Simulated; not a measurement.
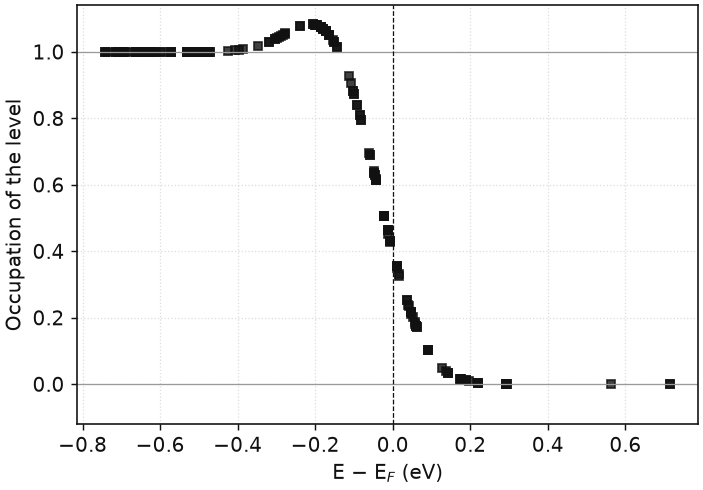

Occupations of the one-electron levels of the k mesh against their energy, from a run on Pd, space group Fm-3m (No. 225), 1 atom in the cell, with the program.

> Which smearing scheme was used (Fermi-Dirac, Gaussian, Methfessel-Paxton or cold), and about what width?

cold (Marzari-Vanderbilt) smearing with a width of 0.15 eV. The occupations overshoot 1 below the Fermi level (up to 1.08) but never turn negative, and they are not symmetric about it.

Time and hardware: the run behind this took 19 s of wall time on one thread of Intel Xeon 6975P-C (Granite Rapids). The host was shared, and the program was a development build.
